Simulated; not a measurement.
# Bands by layer and vacuum level of the (110) face of WSi2 (12-atom slab), part 4 of 4

Aim: the bands that angle-resolved photoemission would see on the (110) face of WSi2 (12-atom slab), and the vacuum level. Spin–orbit coupling is left out of the bands unless a step names it.

DFT, PBE, plane-wave PAW, scalar-relativistic; PAW set soft_1.

So far. Step 3 (Layer-resolved bands, DOS and potential): The largest force component on a free atom is 0.012 eV/Å, so the atoms are at rest for these settings too. At the Fermi level the DOS is 6.07 states/eV a cell, and on the broadened curves W 5d holds 62 % of the total there.

## Step 9: Z+1 stand-in on atom 7

System of this step: Si7PW4. The cell holds 12 atoms: 7 Si, 4 W and 1 P. Cell: a = 4.527 Å, b = 4.545 Å, c = 22.817 Å, α = 90.0°, β = 90.0°, γ = 120.1°. It derives from Si2W. Regions: L1, 3 atoms (2 Si and 1 W); L2, 3 atoms (1 W and 2 Si); L3, 3 atoms (1 P, 1 Si and 1 W); rest, 3 atoms (2 Si and 1 W). Vacuum lies along c.

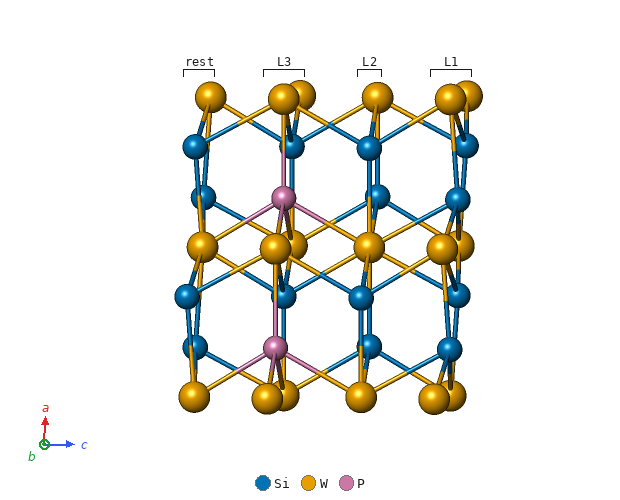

The cell of this step (silicon blue, tungsten orange, phosphorus pink). 2×1×1 cells are drawn. Some periodic images of atoms are drawn too.

The same swap on atom 7.

The input, input.yaml:

```yaml
crystal:
  lattice:
    - [4.5267083761, 0.0, 0.0]
    - [-2.2816823135, 3.930769225, 0.0]
    - [0.0, 0.0, 22.8174993201]
  atoms:
    - { symbol: Si, position: [0.3230189202, 0.6615094601, 0.6527525239] }
    - { symbol: Si, position: [0.6769810798, 0.3384905399, 0.6527525239] }
    - { symbol: W, position: [1.0, 1.0, 0.6442843955] }
    - { symbol: W, position: [1.0, 0.5, 0.549797301] }
    - { symbol: Si, position: [0.3306, 0.1653, 0.549797301] }
    - { symbol: Si, position: [0.6694, 0.8347, 0.549797301] }
    - { symbol: P, position: [0.3306, 0.6653, 0.450202699] }
    - { symbol: W, position: [1.0, 1.0, 0.450202699] }
    - { symbol: Si, position: [0.6694, 0.3347, 0.450202699] }
    - { symbol: Si, position: [0.3230189202, 0.1615094601, 0.3472474761] }
    - { symbol: Si, position: [0.6769810798, 0.8384905399, 0.3472474761] }
    - { symbol: W, position: [1.0, 0.5, 0.3557156045] }
kpoints:
  mp_grid: { grid: [10, 10, 1] }
scf:
  occupations: { method: fermi_dirac, width: 0.05 }
  n_extra_bands: 13
hamiltonian:
  xc: pbe
  pseudopotentials: { kind: paw, paw: { folder: soft_1 } }
output:
  forces: true
  write_potential: true
  volumetric_format: []
efield:
  axis: 3
  dipole_correction: true
```

Run with:

```bash
$ dft run input.yaml --threads 4 --pin off --max-ram 14336MiB --backend cpu --events-out ev --progress --plain --runs-dir out
```

Numbers of over 12 decimals in the logs are rounded to 6 here.

Output:

```text
[...]
Crystal: 12 atoms, lattice volume = 406.002 Å³
Basis set: ecut = 420 eV, 7939 PW (Γ), exchange–correlation on 64×64×320 points (8 copies of the dense FFT grid, shifted against one another)
Bands: 58, of which v1, the nominal top of the filled ones, is band 45 counted from 1 (44 counted from 0)
Symmetry: 2 space group operations
[...]
k-point 0: bands = [... 41 lower, 4.0497, 4.1189, 4.2108, 4.3211, 4.4943, 4.5647, 4.5763, 6.5934, ... 9 higher]
  k-point 1: bands = [... 41 lower, 3.7618, 3.8793, 4.0123, 4.1789, 4.3379, 4.3823, 4.4676, 6.2151, ... 9 higher]
  k-point 2: bands = [... 41 lower, 3.1121, 3.4932, 3.7965, 3.9489, 4.0750, 4.1931, 4.5578, 5.5770, ... 9 higher]
  k-point 30: bands = [... 41 lower, 3.2226, 3.4925, 3.7364, 3.7741, 3.9222, 4.8615, 5.1552, 5.3895, ... 9 higher]
[key lines of the parts left out:]
SCF converged after 11 iterations
Free energy (F): -46749.048479 eV
Fermi energy:    4.032110 eV
Dipole field:    D = 0.003846 V/Å  (p = 0.008630 e·Å, saw-weighted, corrected)
Work function:   Φ+ = 4.2877 eV   Φ− = 4.3754 eV
```

Elapsed: 52 s, on 4 threads of Intel Xeon at 2.50GHz (Skylake/Cascade Lake), shared host; peak memory 1.1 GiB; 3.4 min of CPU time.

Numbers from this step:

* free energy: -46749.0485 eV
* energy at zero smearing: -46749.0256 eV
* smearing term TS: 0.04575 eV
* Fermi energy: 4.032 eV
* symmetry operations: 2

## Step 10: Shifts from the Z+1 runs

An atom with a screened core hole acts like the next element, so the difference of two such total energies is the shift between the two sites; positive is more bound. Shifts count from the last listed atom of each element.

```
atom   region  replaced by  shell meant  free energy (eV)  shift (eV)
  W3  layer 1           Re           4f        -47113.200       -0.43
  W4  layer 2           Re           4f        -47112.774       +0.00
  W8  layer 3           Re           4f        -47112.774       +0.00
 Si2  layer 1            P           2p        -46749.380       -0.33
 Si6  layer 2            P           2p        -46749.048       +0.00
 Si7  layer 3            P           2p        -46749.048       +0.00
```

The stand-in's nearest image is 4.5 Å away. The method gives no absolute levels and the same shift for every shell of an atom. Sites with equal energies can be equivalent by symmetry.

## Step 11: Summary of results

```json
{"work function": "4.34 eV", "states held at the top": "0.18 eV at Γ (49 % on each face); 0.26 eV at Γ (48 % on each face); 0.45 eV at Γ (47 % on each face); 0.64 eV at Γ (48 % on each face)", "W 5d centre of the filled part above −10 eV, from the plotted curve, layer 1": "-2.55 eV", "W 5d centre of the filled part above −10 eV, from the plotted curve, layer 3": "-3.23 eV", "W core shifts among the listed atoms, from the last listed one": "-0.43 to +0.00 eV", "Si core shifts among the listed atoms, from the last listed one": "-0.33 to +0.00 eV"}
```

The Fermi level of the (110) face of WSi2 (12-atom slab) lies 4.34 eV below the vacuum. 4 levels of weight over 0.3 between −3.0 and 3.0 eV at the labelled points keep to the outer layers (over 36 % in the top region, under 6 % in the middle), as surface states do (in so thin a slab a quantum-well level with a node in the middle can look the same); of these the nearest to the zero is at 0.18 eV (Γ), an empty state that only inverse or two-photon photoemission would see. Core shifts by the Z+1 route: W -0.43 to +0.00 eV; Si -0.33 to +0.00 eV. Among the sites run, the most bound W 4f level is that of W4 (layer 2), tied with W8, bonded to 10 Si; the least bound, 0.43 eV shallower, that of W3 (layer 1), bonded to 8 Si. Electronegativity alone would give the other order, so something outweighs it here, such as the screening of the hole. Among the sites run, the most bound Si 2p level is that of Si6 (layer 2), tied with Si7, bonded to 5 W and 5 Si; the least bound, 0.33 eV shallower, that of Si2 (layer 1), bonded to 4 W and 4 Si. At 21.2 eV the valence spectrum has its highest listed peaks within 10.8 eV at 0.5 eV (W 5d) and 2.0 eV (W 5d). At 1486.7 eV the valence spectrum has its highest listed peaks within 13 eV at 0.5 eV (W 5d) and 2.0 eV (W 5d). The shell named is the one with most of the intensity, cross sections included, not always the one with most states there. Spin–orbit coupling is left out, which matters for the heavy atoms here. The slab's own atoms span 7.0 Å, so bulk bands appear as a few quantum-well levels, and states of the two faces can mix.

[Logs are printed without paths, hosts, clocks, repeated set-up lines and the standing remarks that a program may print on its own settings, such as how far it seeks lower states.]

[Hosts, paths, dates, database ids (printed as entryN), source tags and the programs' standing remarks are cut or masked in the printed files.]

[Maps of the electrostatic potential energy from the program leave out the sawtooth potential of an applied field or a dipole correction, so their vacuum need not be flat; work functions include it.]
